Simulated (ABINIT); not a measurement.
Related calculations, starting from Al2O3 (Corundum).

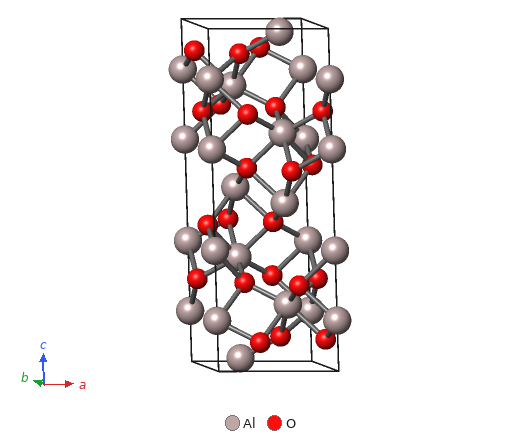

The structure (aluminium light grey, oxygen red). Some periodic images of atoms are drawn too.

```xyz
10
Lattice="2.3802 1.3742 4.3319 -2.3802 1.3742 4.3319 0.0000 -2.7485 4.3319" Properties=species:S:1:pos:R:3 pbc="T T T"
Al    0.0000    0.0000    4.5765
Al    0.0000    0.0000    1.9213
Al    0.0000    0.0000    8.4191
Al    0.0000    0.0000   11.0743
O    -0.9203    1.3742    7.5808
O    -0.7300   -1.4841    7.5808
O     1.6503    0.1099    7.5808
O     0.9203   -1.3742    5.4148
O     0.7300    1.4841    5.4148
O    -1.6503   -0.1099    5.4148
```

The cell and positions come from the Crystallography Open Database and are kept as given unless a step says otherwise.

Binding of the lowest exciton below the direct gap on several meshes. The term is the screened Coulomb energy of one cell of the mesh. Program: ABINIT 10.8.3.

```
     run  mesh cell's Coulomb term (eV)  binding (eV)
10×10×10                         0.2911         0.398
   6×6×6                         0.4851         0.526
   4×4×4                         0.7277         0.737
```

Question: Fit the values against the mesh cell's Coulomb term by a straight line and predict the withheld run, 8×8×8 (mesh cell's Coulomb term = 0.3639). How good is the prediction?

Least squares: the means are x = 0.5013 and y = 0.554 eV; Σ(x − x̄)(y − ȳ) = 0.07472 and Σ(x − x̄)² = 0.09572, so the slope is 0.7807.

binding: 0.162 +0.7807 x eV, with an r.m.s. residual of 0.010 eV. It predicts 0.446 eV; the run gave 0.441 eV, a miss of −0.005 eV, 1 % of the range of the series. The prediction is good.

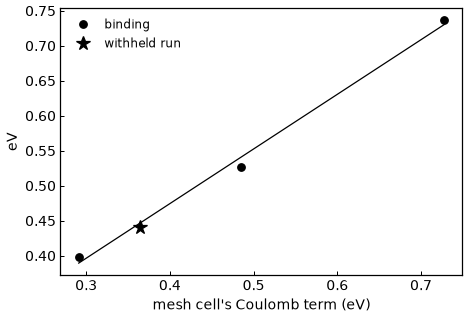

The fit and the withheld run.

The binding follows the mesh's own term while the mesh is too coarse to resolve the exciton, and levels off only beyond that, so no converged binding can be read from this line.

Limits: not at the basis limit.

Measured cost of this study's runs, whether or not they are used above (ABINIT, PBE, Al2O3, 10 atoms, cutoff 36 Ha), all on 4 MPI ranks of Arm Neoverse V2, shared host:

| run | k-mesh | bands | empty bands | screening cutoff | wall time |
| --- | --- | --- | --- | --- | --- |
| SCF | 6×6×6 | – | – | – | 77 s |
| states at fixed density | 4×4×4 | 137 | – | – | 1.9 min |
| BSE | 4×4×4 | 25 | 1 | 3 Ha | 7.3 s |
| states at fixed density | 6×6×6 | 36 | – | – | 53 s |
| BSE | 6×6×6 | 25 | 1 | 3 Ha | 30 s |
| states at fixed density | 8×8×8 | 36 | – | – | 1.9 min |
| BSE | 8×8×8 | 25 | 1 | 3 Ha | 2.2 min |
| states at fixed density | 10×10×10 | 36 | – | – | 3.2 min |
| BSE | 10×10×10 | 25 | 1 | 3 Ha | 8.2 min |

Each time is that of one step. Some steps read the files of earlier runs, which need not all be listed here.

[Paths, hosts, dates, memory and timing lines, banners, echoed tables and standing remarks are left out of the program output.]

[Logs are printed without paths, hosts, clocks, repeated set-up lines and the standing remarks that a program may print on its own settings, such as how far it seeks lower states.]

[Runs of the session that timed out or met a known fault of the program may be left out.]

[Hosts, paths, dates, database ids (printed as entryN), source tags and the programs' standing remarks are cut or masked in the printed files.]

[G0W0 gaps are taken among the corrected bands and points alone; a level outside them can change the order at an edge.]

[Where the unnamed code stands beside ABINIT at settings called matched, ABINIT's density can come from a denser mesh and the files from another edition; pairs whose starting gaps differed by over 0.03 eV were left out, so agreement reads better than it is.]
